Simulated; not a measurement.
**Co₂O₂: geometry relaxation**

The run: geometry relaxation of Co₂O₂, multiplicity 3. Method and program: UKS PBE0-D4/def2-SVP.

The geometry: PBE0-D4/def2-SVP start.

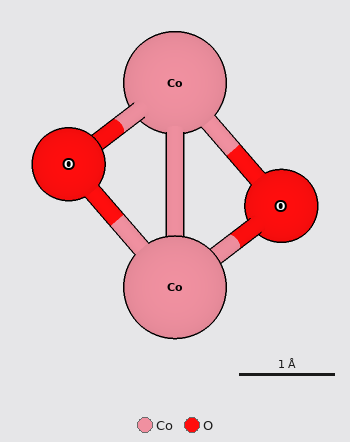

**Figure 1.** The input geometry (ball-and-stick view, seen at a tilt). Sticks mark near contacts.

The input
```yaml
crystal:
  periodic: [false, false, false]
  atoms:
    - {symbol: Co, position_ang: [-0.977123, 0.237373, -0.601568]}
    - {symbol: Co, position_ang: [0.977039, -0.237513, 0.601683]}
    - {symbol: O, position_ang: [-0.304913, 0.872549, 0.839541]}
    - {symbol: O, position_ang: [0.304996, -0.872408, -0.839667]}
basis:
  gaussian: {orbitals: def2-SVP}
magnetization: {spin_polarized: true, initial_magnetization: 2}
hamiltonian: {xc: pbe0, dispersion: d4}
scf: {omitted_lower_state_checks: [starts]}
output: {orbitals: {seedname: orbitals}}
relax: {f_tol: 0.02, max_steps: 100}
```

Machine: 4 threads of Arm Neoverse V1, 23 GiB of memory available, shared host.

Launch command:
```bash
dft run in.yaml --threads 4 --pin off --events-out ev --progress --plain --max-ram 3916MiB
```

What the program printed
```
Functional definition: PBE0
  name "PBE0"
  cite "Adamo & Barone, J. Chem. Phys. 110, 6158 (1999) doi:10.1063/1.478522"
  cite "Perdew, Burke & Ernzerhof, Phys. Rev. Lett. 77, 3865 (1996) doi:10.1103/PhysRevLett.77.3865"
  parent pbe
  parameter a = 0.25
  parameter kappa = 0.804
  parameter beta = 0.06672455060314922
  exchange = (1 - a)*pbe_x(kappa = kappa, mu = beta*pi^2/3) + a*exact_x
  correlation = pbe_c(beta = beta)
these checks for a lower state are left out or cut short: starts
1010 factors; integrals over basis functions are off by at most 2.3e-4 eV
mean field evaluation 1: about -79305.9462 eV, gradient 4.6e1 eV
mean field evaluation 2: about -79259.7458 eV, gradient 1.1e2 eV
mean field evaluation 4: about -79313.0747 eV, gradient 1.1e1 eV
mean field evaluation 8: about -79313.7532 eV, gradient 1.0e0 eV
mean field evaluation 16: about -79314.6133 eV, gradient 1.6e0 eV
mean field evaluation 32: about -79315.7036 eV, gradient 1.3e-1 eV
mean field -79315.70695037 eV, -2914.7984683089 hartree, gradient 3.7e-7 eV, S^2 3.267123; 0 other end points of the search recorded, 0 dependent functions left out
the calculation of the forces begins
reference -79315.70699112 eV, -2914.7984698066 hartree; 36, 34 occupied and 54, 56 virtual orbitals, 1010 factors
WARN: the results are in doubt because the forces break the atoms' symmetry
relax step   1: F+E_penalty+E_count = -79315.78432466 eV  Δ(F+E_penalty+E_count) = +0.000e0 eV  max|allowed force component| = 1.939e0 eV/Å  Δτ_max = 0.0000 Å  (413 SCF iters, accepted)
these checks for a lower state are left out or cut short: starts, cluster_reference, orbital_swaps, neighbouring_geometries, increment
1010 factors; integrals over basis functions are off by at most 2.4e-4 eV
mean field -79315.85028074 eV, -2914.8037356029 hartree, gradient 5.1e-6 eV, S^2 3.327339; 0 other end points of the search recorded, 0 dependent functions left out
the calculation of the forces begins
reference -79315.85032171 eV, -2914.8037371087 hartree; 36, 34 occupied and 54, 56 virtual orbitals, 1010 factors
relax step   2: F+E_penalty+E_count = -79315.92731378 eV  Δ(F+E_penalty+E_count) = -1.430e-1 eV  max|allowed force component| = 1.082e0 eV/Å  Δτ_max = 0.0335 Å  (155 SCF iters, accepted)
these checks for a lower state are left out or cut short: starts, cluster_reference, orbital_swaps, neighbouring_geometries, increment
1010 factors; integrals over basis functions are off by at most 2.6e-4 eV
mean field evaluation 64: about -79315.9018 eV, gradient 1.5e-2 eV
mean field -79315.90182781 eV, -2914.8056299228 hartree, gradient 5.4e-6 eV, S^2 3.421901; 0 other end points of the search recorded, 0 dependent functions left out
the calculation of the forces begins
reference -79315.90186906 eV, -2914.8056314387 hartree; 36, 34 occupied and 54, 56 virtual orbitals, 1010 factors
relax step   3: F+E_penalty+E_count = -79315.97817315 eV  Δ(F+E_penalty+E_count) = -5.086e-2 eV  max|allowed force component| = 5.597e-1 eV/Å  Δτ_max = 0.0813 Å  (184 SCF iters, accepted)
these checks for a lower state are left out or cut short: starts, cluster_reference, orbital_swaps, neighbouring_geometries, increment
1010 factors; integrals over basis functions are off by at most 2.5e-4 eV
mean field -79315.92325641 eV, -2914.8064174093 hartree, gradient 5.8e-7 eV, S^2 3.402456; 0 other end points of the search recorded, 0 dependent functions left out
the calculation of the forces begins
reference -79315.92329766 eV, -2914.8064189251 hartree; 36, 34 occupied and 54, 56 virtual orbitals, 1010 factors
relax step   4: F+E_penalty+E_count = -79315.99985279 eV  Δ(F+E_penalty+E_count) = -2.168e-2 eV  max|allowed force component| = 1.201e-1 eV/Å  Δτ_max = 0.0328 Å  (326 SCF iters, accepted)
these checks for a lower state are left out or cut short: starts, cluster_reference, orbital_swaps, neighbouring_geometries, increment
1010 factors; integrals over basis functions are off by at most 2.6e-4 eV
mean field evaluation 96: about -79315.9238 eV, gradient 2.2e-5 eV
mean field -79315.92381711 eV, -2914.8064380147 hartree, gradient 4.0e-6 eV, S^2 3.405778; 0 other end points of the search recorded, 0 dependent functions left out
the calculation of the forces begins
reference -79315.92385840 eV, -2914.8064395319 hartree; 36, 34 occupied and 54, 56 virtual orbitals, 1010 factors
relax step   5: F+E_penalty+E_count = -79316.00043025 eV  Δ(F+E_penalty+E_count) = -5.775e-4 eV  max|allowed force component| = 3.511e-2 eV/Å  Δτ_max = 0.0028 Å  (143 SCF iters, accepted)
these checks for a lower state are left out or cut short: starts, cluster_reference, orbital_swaps, neighbouring_geometries, increment
1010 factors; integrals over basis functions are off by at most 2.6e-4 eV
mean field -79315.92383054 eV, -2914.8064385081 hartree, gradient 2.1e-7 eV, S^2 3.406275; 0 other end points of the search recorded, 0 dependent functions left out
the calculation of the forces begins
reference -79315.92387184 eV, -2914.8064400258 hartree; 36, 34 occupied and 54, 56 virtual orbitals, 1010 factors
relax step   6: F+E_penalty+E_count = -79316.00046091 eV  Δ(F+E_penalty+E_count) = -3.066e-5 eV  max|allowed force component| = 8.008e-3 eV/Å  Δτ_max = 0.0027 Å  (317 SCF iters, accepted)
these checks for a lower state are left out or cut short: starts, cluster_reference, orbital_swaps, neighbouring_geometries, increment
1010 factors; integrals over basis functions are off by at most 2.6e-4 eV
mean field evaluation 128: about -79315.9238 eV, gradient 7.1e-6 eV
mean field -79315.92383893 eV, -2914.8064388164 hartree, gradient 2.6e-7 eV, S^2 3.406243; 0 other end points of the search recorded, 0 dependent functions left out
the calculation of the forces begins
reference -79315.92388023 eV, -2914.8064403343 hartree; 36, 34 occupied and 54, 56 virtual orbitals, 1010 factors
relax step   7: F+E_penalty+E_count = -79316.00047417 eV  Δ(F+E_penalty+E_count) = -1.326e-5 eV  max|allowed force component| = 1.125e-2 eV/Å  Δτ_max = 0.0026 Å  (309 SCF iters, accepted)
```

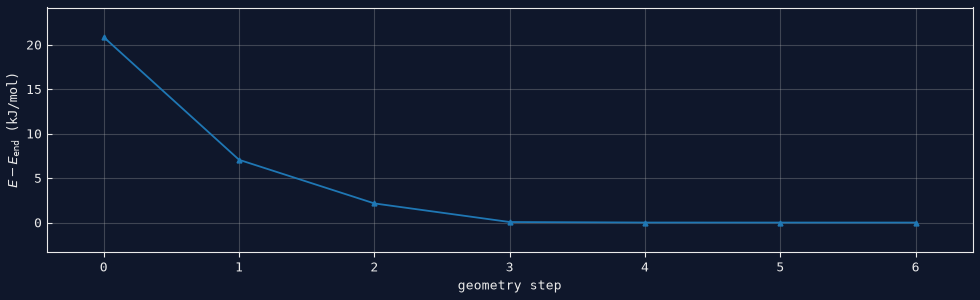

**Figure 2.** Progress of the relaxation, step by step (the first geometry is step 0 here and step 1 in the log).

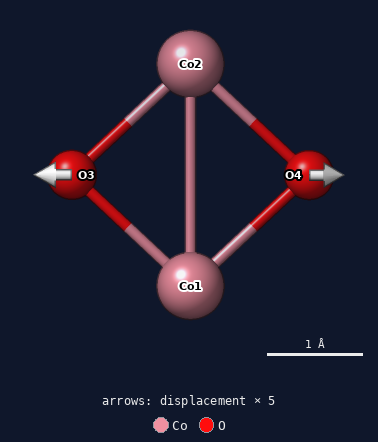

**Figure 3.** The starting structure with the displacements as white arrows, magnified 5 times (ball-and-stick view, seen at a tilt). The two geometries are laid on each other by the best rigid fit. The largest move after the best rigid fit is that of O3, 0.082 Å. By element the largest moves are O 0.082 Å, Co 0.011 Å. Among the contacts that change: Co1–O3 1.712 → 1.783 Å, Co1–O4 1.712 → 1.773 Å, Co1–Co2 2.344 → 2.365 Å. Among the angles that change: Co1–O3–Co2 86.4° → 83.1°, O3–Co1–O4 93.6° → 96.6°, Co1–O4–Co2 86.4° → 83.7°. Over 6 geometry steps the energy falls by 20.9 kJ/mol. Largest force component: 1.9 eV/Å at the start, 0.011 eV/Å at the end. (Atoms are counted from 1 in the order of the input.)

```
these checks for a lower state are left out or cut short: starts
1010 factors; integrals over basis functions are off by at most 2.6e-4 eV
mean field -79315.92383893 eV, -2914.8064388164 hartree, gradient 2.6e-7 eV, S^2 3.406243; 0 other end points of the search recorded, 0 dependent functions left out
the calculation of the forces begins
reference -79315.92388023 eV, -2914.8064403343 hartree; 36, 34 occupied and 54, 56 virtual orbitals, 1010 factors
Total energy: -79316.00051548 eV, -2914.8092566276 hartree
Atom 0 at    -0.985766     0.236866    -0.608914 Å, force     0.011246    -0.000339     0.004824 eV/Å
Atom 1 at     0.986481    -0.242418     0.605470 Å, force    -0.004960     0.004131    -0.004457 eV/Å
Atom 2 at    -0.324660     0.930604     0.894582 Å, force    -0.001912    -0.004551    -0.002481 eV/Å
Atom 3 at     0.323944    -0.925052    -0.891149 Å, force    -0.004375     0.000759     0.002113 eV/Å
Dipole moment:     0.019925    -0.061233    -0.056759 e Å
Checks for a lower state left out: starts
```

Trajectory as extended XYZ (Å, eV, eV/Å), 7 frames, from step=1 to step=7
```
4
Properties=species:S:1:pos:R:3:forces:R:3 step=1 energy=-79315.78433
Co   -0.9771    0.2374   -0.6016   -1.5738   0.2753  -1.1068
Co    0.9770   -0.2375    0.6017    1.6553  -0.5094   0.8815
O    -0.3049    0.8725    0.8395   -0.6775   1.9388   1.8657
O     0.3050   -0.8724   -0.8397    0.5960  -1.7046  -1.6404
4
Properties=species:S:1:pos:R:3:forces:R:3 step=2 energy=-79315.92731
Co   -0.9802    0.2374   -0.6046   -0.8597   0.1486  -0.6069
Co    0.9808   -0.2391    0.6029    0.9051  -0.2803   0.4797
O    -0.3132    0.8959    0.8621   -0.3779   1.0822   1.0416
O     0.3125   -0.8942   -0.8605    0.3326  -0.9505  -0.9145
4
Properties=species:S:1:pos:R:3:forces:R:3 step=3 energy=-79315.97817
Co   -0.9694    0.2252   -0.6100   -0.3167   0.4296   0.2579
Co    0.9770   -0.2478    0.5885    0.0489   0.3409   0.4832
O    -0.3329    0.9527    0.9167    0.1949  -0.5597  -0.5383
O     0.3252   -0.9302   -0.8953    0.0729  -0.2107  -0.2028
4
Properties=species:S:1:pos:R:3:forces:R:3 step=4 energy=-79315.99985
Co   -0.9815    0.2366   -0.6074   -0.1201   0.0352  -0.0648
Co    0.9834   -0.2410    0.6025    0.1134  -0.0216   0.0789
O    -0.3251    0.9296    0.8948   -0.0169   0.0510   0.0485
O     0.3232   -0.9252   -0.8900    0.0236  -0.0645  -0.0625
4
Properties=species:S:1:pos:R:3:forces:R:3 step=5 energy=-79316.00043
Co   -0.9842    0.2368   -0.6081   -0.0287   0.0054  -0.0230
Co    0.9852   -0.2418    0.6045    0.0351  -0.0097   0.0167
O    -0.3249    0.9306    0.8949   -0.0061   0.0110   0.0118
O     0.3239   -0.9256   -0.8914   -0.0003  -0.0067  -0.0056
4
Properties=species:S:1:pos:R:3:forces:R:3 step=6 energy=-79316.00046
Co   -0.9842    0.2386   -0.6101   -0.0050  -0.0036   0.0016
Co    0.9875   -0.2406    0.6040   -0.0080  -0.0040  -0.0016
O    -0.3260    0.9290    0.8960    0.0065   0.0020  -0.0022
O     0.3227   -0.9269   -0.8900    0.0065   0.0056   0.0022
4
Properties=species:S:1:pos:R:3:forces:R:3 step=7 energy=-79316.00047
Co   -0.9858    0.2369   -0.6089    0.0112  -0.0003   0.0048
Co    0.9865   -0.2424    0.6055   -0.0050   0.0041  -0.0045
O    -0.3247    0.9306    0.8946   -0.0019  -0.0046  -0.0025
O     0.3239   -0.9251   -0.8911   -0.0044   0.0008   0.0021
```

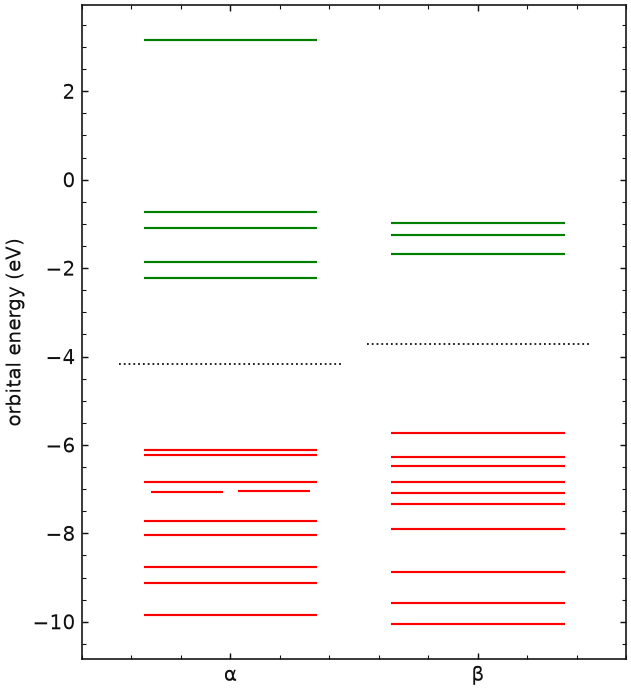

**Figure 4.** Orbital energies near the frontier for α and β spins; the dotted line parts filled from empty levels, and levels within 0.02 eV of each other stand side by side. α: highest filled −6.12 eV, lowest empty −2.23 eV, 3.89 eV apart; β: highest filled −5.74 eV, lowest empty −1.69 eV, 4.05 eV apart.

Results in brief

```json
{"quantity": "outcome", "value": "converged"}
{"quantity": "total energy", "value": "−79316.0005 eV"}
{"quantity": "mean-field energy", "value": "−79315.9239 eV"}
{"quantity": "dispersion energy", "value": "−0.0766 eV"}
{"quantity": "⟨S²⟩", "value": "3.406"}
{"quantity": "SCF solution under orbital rotations", "value": "stable"}
{"quantity": "HOMO (either spin)", "value": "−5.74 eV"}
{"quantity": "LUMO (either spin)", "value": "−2.23 eV"}
{"quantity": "largest force (length of the vector) at the end", "value": "0.012 eV/Å"}
{"quantity": "dipole moment", "value": "0.41 D"}
{"quantity": "wall time", "value": "1.7 min (CPU time 6.7 min)"}
{"quantity": "peak memory", "value": "0.38 GiB"}
```

Remarks

⟨S²⟩ is 3.41 against 2.00 for a pure state: the solution is spin-contaminated.
